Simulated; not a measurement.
# AlSi (quartet): correlated methods under varied settings at distance Si1–Al2 = 6.532 Å

Aim: run AlSi (quartet) at one geometry under a spread of methods and options, and see what each costs and gives.

Method: the settings change from run to run; program: unnamed code, Gaussian basis.

23 further runs of the same task are left out: 19 that didn't finish, 4 set aside as unsound or not needed.

## (1) The system

The geometry derives from a PBE0/def2-TZVP stationary point (not a proven minimum). One bond is set to the value named and the two fragments are kept rigid.

2 atoms, charge 0, spin multiplicity 4.

Atoms are counted from 1 here; the program's logs count them from 0.

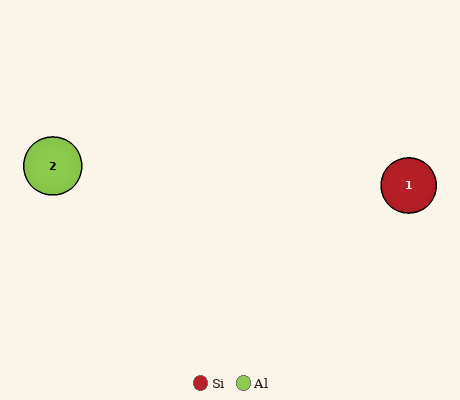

The geometry (silicon red, aluminium green); atoms are numbered from 1 in the order of the file.

## (2) CASCI(3,4)/cc-pVDZ

in.yaml

```yaml
crystal:
  periodic: [false, false, false]
  atoms:
    - {symbol: Si, position_ang: [0.000000, 0.000000, 0.000000]}
    - {symbol: Al, position_ang: [0.000000, 0.000000, 6.532000]}
basis:
  gaussian: {orbitals: cc-pVDZ}
magnetization: {spin_polarized: false, initial_magnetization: 3}
correlation: {active_space: {window: {electrons: 3, orbitals: 4}, fixed_orbitals: true}}
output: {forces: true}
```

The run is started by

```
$ dft run in.yaml --threads 1 --pin off --events-out ev --progress --plain --max-ram 2393MiB
```

What it wrote (excerpt; [...] marks lines left out):

```text
Functional definition: HF
  name "HF"
  cite "Fock, Z. Phys. 61, 126 (1930) doi:10.1007/BF01340294"
  parent pbe
[...]
367 factors; integrals over basis functions are off by at most 2.4e-4 eV
[...]
mean field -14441.54733878 eV, -530.7170758677 hartree, gradient 5.3e-6 eV, S^2 3.750000; 25 other end points of the search recorded, 0 dependent functions left out
reference -14441.54733878 eV, -530.7170758677 hartree; 15, 12 occupied and 21, 24 virtual orbitals, 367 factors
state -14441.54733878 eV, -530.7170758677 hartree
[...]
Total energy: -14441.54733878 eV, -530.7170758677 hartree
Atom 0 at     0.000000     0.000000     0.000000 Å, force     0.000000    -0.000000     0.013249 eV/Å
Atom 1 at     0.000000     0.000000     6.532000 Å, force     0.000000     0.000000    -0.013249 eV/Å
Dipole moment:    -0.000000    -0.000000     0.027168 e Å
```

Wall time 2 s (1 thread of Arm Neoverse V1, shared host).

From the report: 2 determinants; active occupations 1.00, 1.00, 1.00, 0.00. With so small a space the active step adds no correlation: the energy is the mean field's.

## (3) CASCI(7,5)/6-31G

in.yaml

```yaml
crystal:
  periodic: [false, false, false]
  atoms:
    - {symbol: Si, position_ang: [0.000000, 0.000000, 0.000000]}
    - {symbol: Al, position_ang: [0.000000, 0.000000, 6.532000]}
basis:
  gaussian: {orbitals: 6-31G}
magnetization: {spin_polarized: false, initial_magnetization: 3}
correlation: {active_space: {window: {electrons: 7, orbitals: 5}, fixed_orbitals: true}}
```

Launched as before.

What it wrote (excerpt; [...] marks lines left out):

```text
Functional definition: HF
  name "HF"
  cite "Fock, Z. Phys. 61, 126 (1930) doi:10.1007/BF01340294"
  parent pbe
[...]
278 factors; integrals over basis functions are off by at most 3.0e-4 eV
[...]
mean field -14440.62250801 eV, -530.6830889639 hartree, gradient 5.3e-6 eV, S^2 3.750000; 23 other end points of the search recorded, 0 dependent functions left out
reference -14440.62250801 eV, -530.6830889639 hartree; 15, 12 occupied and 11, 14 virtual orbitals, 278 factors
state -14440.62250801 eV, -530.6830889639 hartree
Total energy: -14440.62250801 eV, -530.6830889639 hartree
```

It took 0.93 s on 1 thread of Arm Neoverse V1, shared host.

From the report: 3 determinants; active occupations 2.00, 2.00, 1.00, 1.00, 1.00. With so small a space the active step adds no correlation: the energy is the mean field's.

## (4) MRCISD+Q(relaxed)(5,7)/cc-pVDZ

in.yaml

```yaml
crystal:
  periodic: [false, false, false]
  atoms:
    - {symbol: Si, position_ang: [0.000000, 0.000000, 0.000000]}
    - {symbol: Al, position_ang: [0.000000, 0.000000, 6.532000]}
basis:
  gaussian: {orbitals: cc-pVDZ}
magnetization: {spin_polarized: false, initial_magnetization: 3}
correlation: {method: fic_mrcisd_q_relaxed, electrons: valence, active_space: {window: {electrons: 5, orbitals: 7}, states: [{multiplicity: 4, weights: [0.5, 1]}]}}
```

Launched as before.

What it wrote (excerpt; [...] marks lines left out):

```text
Functional definition: HF
  name "HF"
  cite "Fock, Z. Phys. 61, 126 (1930) doi:10.1007/BF01340294"
  parent pbe
[...]
619 factors; integrals over basis functions are off by at most 1.9e-7 eV
[...]
mean field -14441.54735995 eV, -530.7170766458 hartree, gradient 5.4e-6 eV, S^2 3.750000; 25 other end points of the search recorded, 0 dependent functions left out
reference -14441.54735995 eV, -530.7170766458 hartree; 15, 12 occupied and 21, 24 virtual orbitals, 619 factors
state -14442.28464369 eV, -530.7441713234 hartree
state -14442.26678634 eV, -530.7435150781 hartree
contracted CI cycle   1: correlation 0.00000000 eV, 0.0000000000 hartree, residual 8.30e0 eV
contracted CI cycle   2: correlation -2.32007511 eV, -0.0852611877 hartree, residual 1.34e0 eV
contracted CI cycle   3: correlation -2.38910400 eV, -0.0877979527 hartree, residual 3.87e-1 eV
[...]
contracted CI cycle   2: correlation -2.32116381 eV, -0.0853011967 hartree, residual 1.34e0 eV
contracted CI cycle   3: correlation -2.39040047 eV, -0.0878455971 hartree, residual 3.89e-1 eV
contracted CI cycle   4: correlation -2.39567926 eV, -0.0880395891 hartree, residual 1.63e-1 eV
contracted CI cycle   5: correlation -2.39668458 eV, -0.0880765339 hartree, residual 3.49e-2 eV
contracted CI cycle   6: correlation -2.39673126 eV, -0.0880782493 hartree, residual 8.05e-3 eV
contracted CI cycle   7: correlation -2.39673359 eV, -0.0880783347 hartree, residual 2.15e-3 eV
contracted CI cycle   8: correlation -2.39673380 eV, -0.0880783425 hartree, residual 8.16e-4 eV
state -14442.26678634 eV, -530.7435150781 hartree; corrected -14444.88339768 eV, -530.8396737713 hartree
an earlier search ended where averaged states of different weights were degenerate, so these states were given the mean of their weights and the orbitals were optimised with it; in the result, neighbours among these states lie up to 1.8e-2 eV apart
Total energy: -14444.89146062 eV, -530.8399700785 hartree
```

Wall time 8 s (1 thread of Arm Neoverse V1, shared host).

From the report: 121 determinants; active occupations (of the averaged states) 1.91, 1.00, 1.00, 0.52, 0.52, 0.04, 0.01.

## (5) CASSCF(3,6)/6-31++G**

in.yaml

```yaml
crystal:
  periodic: [false, false, false]
  atoms:
    - {symbol: Si, position_ang: [0.000000, 0.000000, 0.000000]}
    - {symbol: Al, position_ang: [0.000000, 0.000000, 6.532000]}
basis:
  gaussian: {orbitals: "6-31++G**"}
magnetization: {spin_polarized: false, initial_magnetization: 3}
correlation: {active_space: {window: {electrons: 3, orbitals: 6}, states: [{multiplicity: 4, weights: [1, 0.5, 1]}]}}
scf: {lower_state_search: full}
```

The command is unchanged.

What it wrote (excerpt; [...] marks lines left out):

```text
Functional definition: HF
  name "HF"
  cite "Fock, Z. Phys. 61, 126 (1930) doi:10.1007/BF01340294"
  parent pbe
[...]
632 factors; integrals over basis functions are off by at most 1.7e-7 eV
[...]
mean field -14440.67865247 eV, -530.6851522347 hartree, gradient 1.2e-6 eV, S^2 3.750000; 30 other end points of the search recorded, 0 dependent functions left out
reference -14440.67865247 eV, -530.6851522347 hartree; 15, 12 occupied and 31, 34 virtual orbitals, 632 factors
state -14440.68327152 eV, -530.6853219819 hartree
state -14440.66639895 eV, -530.6847019263 hartree
state -14440.66639895 eV, -530.6847019263 hartree
an earlier search ended where averaged states of different weights were degenerate, so these states were given the mean of their weights and the orbitals were optimised with it
Total energy: -14440.67314798 eV, -530.6849499485 hartree
```

Run time: 6.5 s. Hardware: 1 thread of Arm Neoverse V1, shared host.

From the report: 20 determinants; active occupations (of the averaged states) 0.73, 0.64, 0.64, 0.36, 0.36, 0.27.

## (6) NEVPT2(5,6)/cc-pVDZ

in.yaml

```yaml
crystal:
  periodic: [false, false, false]
  atoms:
    - {symbol: Si, position_ang: [0.000000, 0.000000, 0.000000]}
    - {symbol: Al, position_ang: [0.000000, 0.000000, 6.532000]}
basis:
  gaussian: {orbitals: cc-pVDZ}
magnetization: {spin_polarized: false, initial_magnetization: 3}
correlation: {method: sc_nevpt2, electrons: valence, active_space: {window: {electrons: 5, orbitals: 6}}}
```

Launched as before.

What it wrote (excerpt; [...] marks lines left out):

```text
Functional definition: HF
  name "HF"
  cite "Fock, Z. Phys. 61, 126 (1930) doi:10.1007/BF01340294"
  parent pbe
[...]
367 factors; integrals over basis functions are off by at most 2.4e-4 eV
[...]
mean field -14441.54733878 eV, -530.7170758677 hartree, gradient 5.3e-6 eV, S^2 3.750000; 25 other end points of the search recorded, 0 dependent functions left out
reference -14441.54733878 eV, -530.7170758677 hartree; 15, 12 occupied and 21, 24 virtual orbitals, 367 factors
state -14442.20060807 eV, -530.7410830712 hartree
state -14442.20060807 eV, -530.7410830712 hartree; corrected -14444.03926361 eV, -530.8086524161 hartree
state -14442.20047311 eV, -530.7410781119 hartree
state -14442.20047311 eV, -530.7410781119 hartree; corrected -14443.93892760 eV, -530.8049651357 hartree
state -14442.20060807 eV, -530.7410830712 hartree; corrected -14444.03926361 eV, -530.8086524161 hartree
state -14442.20032276 eV, -530.7410725864 hartree
state -14442.20032276 eV, -530.7410725864 hartree; corrected -14444.04070497 eV, -530.8087053853 hartree
state -14442.20032276 eV, -530.7410725864 hartree; corrected -14444.04070497 eV, -530.8087053853 hartree
the orbitals are reached from a further start. From the first start the search ends at -14442.20043921 eV, -530.7410768657 hartree
WARN: the results are in doubt because another end's mean lies 0.000 eV lower, and its corrected mean 0.001 eV higher
Total energy: -14444.04070497 eV, -530.8087053853 hartree
In doubt: another end's mean lies 0.000 eV lower, and its corrected mean 0.001 eV higher
```

It took 25 s on 1 thread of Arm Neoverse V1, shared host.

From the report: 90 determinants; active occupations 1.91, 1.00, 1.00, 1.00, 0.05, 0.04. The program marks this result as in doubt; its last lines say why.

## (7) BCCD on UHF/def2-SVPD

in.yaml

```yaml
crystal:
  periodic: [false, false, false]
  atoms:
    - {symbol: Si, position_ang: [0.000000, 0.000000, 0.000000]}
    - {symbol: Al, position_ang: [0.000000, 0.000000, 6.532000]}
basis:
  gaussian: {orbitals: def2-SVPD}
magnetization: {spin_polarized: true, initial_magnetization: 3}
hamiltonian: {pseudopotentials: {relativity: none}}
correlation: {method: bccd, electrons: valence}
scf: {lower_state_search: full}
```

Same command.

What it wrote (excerpt; [...] marks lines left out):

```text
Functional definition: HF
  name "HF"
  cite "Fock, Z. Phys. 61, 126 (1930) doi:10.1007/BF01340294"
  parent pbe
[...]
442 factors; integrals over basis functions are off by at most 3.9e-4 eV
[...]
mean field -14436.88108008 eV, -530.5455940236 hartree, gradient 5.4e-6 eV, S^2 3.781411; 50 other end points of the search recorded, 0 dependent functions left out
determinant -14436.88108008 eV, -530.5455940236 hartree, with singles and doubles -14439.95763567 eV, -530.6586553562 hartree
determinant -14436.87266393 eV, -530.5452847358 hartree, with singles and doubles -14439.94896956 eV, -530.6583368823 hartree
determinant -14436.87004110 eV, -530.5451883484 hartree, with singles and doubles -14439.94668644 eV, -530.6582529792 hartree
determinant -14436.86501101 eV, -530.5450034961 hartree, with singles and doubles -14439.94405292 eV, -530.6581561993 hartree
[...]
determinant -14436.87266393 eV, -530.5452847358 hartree, with singles and doubles -14439.94962890 eV, -530.6583611126 hartree
determinant -14436.87004110 eV, -530.5451883484 hartree, with singles and doubles -14439.94739766 eV, -530.6582791160 hartree
determinant -14436.86501101 eV, -530.5450034961 hartree, with singles and doubles -14439.94477417 eV, -530.6581827048 hartree
determinant -14436.86045991 eV, -530.5448362462 hartree, with singles and doubles -14439.93798605 eV, -530.6579332460 hartree
10 core orbitals not correlated: weight in the atoms' cores, before any rotation towards them, 1.000 or more for the frozen orbitals, at most 0.000 for the correlated occupied ones
reference -14436.88108008 eV, -530.5455940236 hartree; 5, 2 occupied and 33, 36 virtual orbitals, 442 factors
second order -2.11677097 eV of doubles, -0.00000000 eV of singles
cycle   1  -3.07402169 eV  change    2.4e-3 eV  update   1.9e-3
[...]
cycle   6  -3.07159642 eV  change    3.0e-6 eV  update   8.6e-6
Total energy: -14439.95267650 eV, -530.6584731099 hartree
```

It took 23 s on 1 thread of Arm Neoverse V1, shared host.

From the report: ⟨S²⟩ of the determinant 3.781 (pure quartet: 3.75); correlation -3.0716 eV; largest double amplitude 0.11.

## (8) CCSD(T) on ROHF/cc-pVTZ

in.yaml

```yaml
crystal:
  periodic: [false, false, false]
  atoms:
    - {symbol: Si, position_ang: [0.000000, 0.000000, 0.000000]}
    - {symbol: Al, position_ang: [0.000000, 0.000000, 6.532000]}
basis:
  gaussian: {orbitals: cc-pVTZ}
magnetization: {spin_polarized: false, initial_magnetization: 3}
correlation: {method: ccsd_t, electrons: outside_noble_gas}
output: {forces: true}
```

Same command.

What it wrote (excerpt; [...] marks lines left out):

```text
Functional definition: HF
  name "HF"
  cite "Fock, Z. Phys. 61, 126 (1930) doi:10.1007/BF01340294"
  parent pbe
[...]
421 factors; integrals over basis functions are off by at most 3.4e-4 eV
[...]
mean field -14441.83960355 eV, -530.7278164000 hartree, gradient 1.5e-6 eV, S^2 3.750000; 28 other end points of the search recorded, 0 dependent functions left out
[...]
determinant -14441.83960355 eV, -530.7278164000 hartree, with singles and doubles -14445.55151528 eV, -530.8642266402 hartree
determinant -14441.83056885 eV, -530.7274843809 hartree, with singles and doubles -14445.54302440 eV, -530.8639146058 hartree
determinant -14441.83055395 eV, -530.7274838335 hartree, with singles and doubles -14445.54300315 eV, -530.8639138252 hartree
determinant -14441.82760885 eV, -530.7273756029 hartree, with singles and doubles -14445.54046207 eV, -530.8638204421 hartree
[...]
determinant -14441.81855901 eV, -530.7270430274 hartree, with singles and doubles -14445.44223931 eV, -530.8602108224 hartree
[...]
10 core orbitals not correlated: weight in the atoms' cores, before any rotation towards them, 1.000 or more for the frozen orbitals, at most 0.000 for the correlated occupied ones
reference -14441.83960355 eV, -530.7278164000 hartree; 5, 2 occupied and 53, 56 virtual orbitals, 421 factors
second order -2.61039925 eV of doubles, -0.12341514 eV of singles
cycle   1  -3.61996818 eV  change    3.2e-6 eV  update   3.8e-6
[...]
cycle   4  -3.61996643 eV  change    2.2e-9 eV  update   2.3e-9
perturbative correction -0.10787944 eV, -0.0039644961 hartree
[...]
Total energy: -14445.56744942 eV, -530.8648122087 hartree
Atom 0 at     0.000000     0.000000     0.000000 Å, force     0.000000     0.000000     0.015357 eV/Å
Atom 1 at     0.000000     0.000000     6.532000 Å, force    -0.000000    -0.000000    -0.015357 eV/Å
Dipole moment:     0.000000     0.000000     0.033528 e Å
```

Run time: 35 s. Hardware: 1 thread of Arm Neoverse V1, shared host; peak memory 0.3 GiB.

From the report: correlation -3.7278 eV; T1 0.026; largest double amplitude 0.10.

## (9) CCSDT/cc-pVDZ

in.yaml

```yaml
crystal:
  periodic: [false, false, false]
  atoms:
    - {symbol: Si, position_ang: [0.000000, 0.000000, 0.000000]}
    - {symbol: Al, position_ang: [0.000000, 0.000000, 6.532000]}
basis:
  gaussian: {orbitals: cc-pVDZ}
magnetization: {spin_polarized: false, initial_magnetization: 3}
hamiltonian: {xc: {name: r2SCAN}}
correlation: {method: ccsdt, electrons: valence}
output: {forces: true}
```

Same command.

What it wrote (excerpt; [...] marks lines left out):

```text
Functional definition: r2SCAN
  name "r2SCAN"
  cite "Furness, Kaplan, Ning, Perdew & Sun, J. Phys. Chem. Lett. 11, 8208 (2020) doi:10.1021/acs.jpclett.0c02405"
  cite "Furness, Kaplan, Ning, Perdew & Sun, J. Phys. Chem. Lett. 11, 9248 (2020) doi:10.1021/acs.jpclett.0c03077"
  parent r2scan
[...]
619 factors; integrals over basis functions are off by at most 1.9e-7 eV
[...]
mean field -14467.36692517 eV, -531.6659281665 hartree, gradient 6.9e-9 eV, S^2 3.750000; 15 other end points of the search recorded, 0 dependent functions left out
[...]
10 core orbitals not correlated: weight in the atoms' cores, before any rotation towards them, 1.000 or more for the frozen orbitals, at most 0.000 for the correlated occupied ones
reference -14441.04674487 eV, -530.6986793808 hartree; 5, 2 occupied and 21, 24 virtual orbitals, 619 factors
second order -2.25363759 eV of doubles, -0.36230882 eV of singles
cycle   1  -3.24575249 eV  change   -6.2e-1 eV  update   1.0e-1
[...]
cycle   8  -3.72357449 eV  change  -2.3e-10 eV  update   7.1e-9
[...]
Total energy: -14444.77031935 eV, -530.8355182192 hartree
Atom 0 at     0.000000     0.000000     0.000000 Å, force    -0.000000    -0.000000     0.014286 eV/Å
Atom 1 at     0.000000     0.000000     6.532000 Å, force    -0.000000     0.000000    -0.014286 eV/Å
Dipole moment:     0.000000     0.000000     0.023166 e Å
```

Run time: 60 s. Hardware: 1 thread of Arm Neoverse V1, shared host.

From the report: correlation -3.7236 eV; T1 0.100; largest double amplitude 0.11. The orbitals are Kohn-Sham ones, so correlation energy and T1 don't compare with those on Hartree-Fock orbitals.

## (10) CCSD(T) on UHF/def2-SVP

in.yaml

```yaml
crystal:
  periodic: [false, false, false]
  atoms:
    - {symbol: Si, position_ang: [0.000000, 0.000000, 0.000000]}
    - {symbol: Al, position_ang: [0.000000, 0.000000, 6.532000]}
basis:
  gaussian: {orbitals: def2-SVP}
magnetization: {spin_polarized: true, initial_magnetization: 3}
hamiltonian: {pseudopotentials: {relativity: none}}
correlation: {method: ccsd_t, electrons: outside_noble_gas}
```

The command is unchanged.

What it wrote (excerpt; [...] marks lines left out):

```text
Functional definition: HF
  name "HF"
  cite "Fock, Z. Phys. 61, 126 (1930) doi:10.1007/BF01340294"
  parent pbe
[...]
324 factors; integrals over basis functions are off by at most 1.3e-4 eV
[...]
mean field -14436.80844322 eV, -530.5429246680 hartree, gradient 1.9e-6 eV, S^2 3.766945; 40 other end points of the search recorded, 0 dependent functions left out
determinant -14436.80844322 eV, -530.5429246680 hartree, with singles and doubles -14439.66592915 eV, -530.6479353391 hartree
determinant -14436.80093322 eV, -530.5426486806 hartree, with singles and doubles -14439.65862275 eV, -530.6476668339 hartree
determinant -14436.79839207 eV, -530.5425552951 hartree, with singles and doubles -14439.65638402 eV, -530.6475845621 hartree
determinant -14436.79115363 eV, -530.5422892873 hartree, with singles and doubles -14439.64983667 eV, -530.6473439516 hartree
[...]
determinant -14436.80093322 eV, -530.5426486806 hartree, with singles and doubles -14439.65899618 eV, -530.6476805573 hartree
determinant -14436.79839207 eV, -530.5425552951 hartree, with singles and doubles -14439.65676558 eV, -530.6475985842 hartree
determinant -14436.79115363 eV, -530.5422892873 hartree, with singles and doubles -14439.65024858 eV, -530.6473590888 hartree
determinant -14436.79114308 eV, -530.5422888995 hartree, with singles and doubles -14439.65061536 eV, -530.6473725678 hartree
10 core orbitals not correlated: weight in the atoms' cores, before any rotation towards them, 1.000 or more for the frozen orbitals, at most 0.000 for the correlated occupied ones
reference -14436.80844322 eV, -530.5429246680 hartree; 5, 2 occupied and 21, 24 virtual orbitals, 324 factors
second order -1.97469815 eV of doubles, -0.00000000 eV of singles
cycle   1  -2.85738440 eV  change    1.4e-7 eV  update   4.2e-6
perturbative correction -0.04246097 eV, -0.0015604117 hartree
Total energy: -14439.70828858 eV, -530.6494920196 hartree
```

Wall time 9 s (1 thread of Arm Neoverse V1, shared host).

From the report: ⟨S²⟩ of the determinant 3.767 (pure quartet: 3.75); correlation -2.8998 eV; T1 0.012; largest double amplitude 0.12.

## (11) All runs side by side

Where basis and cores are those of an earlier FCI/cc-pVDZ run (-14444.8325 eV), and the state is the same kind, the miss against it is given. † marks a result that the program doubts.

```csv
level,correlated,functions,energy (eV),from FCI (meV),time
"CASCI(3,4)/cc-pVDZ",,36,-14441.5473,3285.1,2 s
"CASCI(7,5)/6-31G",,26,-14440.6225,,0.93 s
"MRCISD+Q(relaxed)(5,7)/cc-pVDZ (mean of several states)",valence,36,-14444.8915,,8 s
"CASSCF(3,6)/6-31++G** (mean of several states)",,46,-14440.6731,,6.5 s
"NEVPT2(5,6)/cc-pVDZ †",valence,36,-14444.0407,,25 s
BCCD on UHF/def2-SVPD,valence,48,-14439.9527,,23 s
CCSD(T) on ROHF/cc-pVTZ,outside noble gas,68,-14445.5674,,35 s
CCSDT/cc-pVDZ (on r2SCAN orbitals),valence,36,-14444.7703,62.1,60 s
CCSD(T) on UHF/def2-SVP,outside noble gas,36,-14439.7083,,9 s
```

## (12) Outcome

| quantity | value |
| --- | --- |
| runs | 9 |
| quickest | CASCI(7,5)/6-31G, 0.93 s |
| slowest | CCSDT/cc-pVDZ (on r2SCAN orbitals), 60 s |

In words: Total energies in different bases, with other cores or another treatment of relativity can't be set against each other. CCSDT/cc-pVDZ (on r2SCAN orbitals) took 64 times as long as CASCI(7,5)/6-31G; the jobs differ in more than the method. Hartree-Fock, CASSCF and CASCI lack dynamic correlation by design. Cores frozen from Kohn-Sham orbitals shift the total energy.
